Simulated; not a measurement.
# Electron bands of GaAs

GaAs in the cubic space group F4̄3m, with a = 5.744 Å. The bands below were computed with PBE (a plane-wave cutoff of 420 eV and 8 × 8 × 8 k-points). Dots are the computed points. Zero is the top of the valence band.

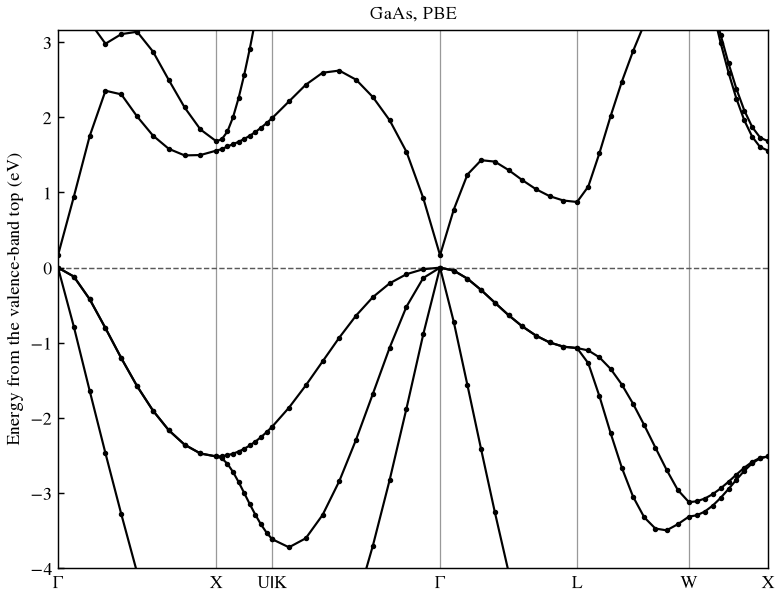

**Where on the path does the valence band peak?** At Γ.

**Where is the bottom of the conduction band?** At Γ.

**Is the gap on this path direct, and how large is it?** Direct, 0.17 eV.

Gaps from PBE tend to fall short of measured ones, often by a third or more. Spin–orbit coupling isn't included.

Measured cost: 6.6 s on 1 × NVIDIA H100 80GB HBM3 (shared by up to 6 runs) with 3 threads of AMD EPYC 7R13 (Zen 3), shared host (SCF and bands, PBE, GaAs, 2 atoms, k-mesh 8×8×8, cutoff 420 eV).
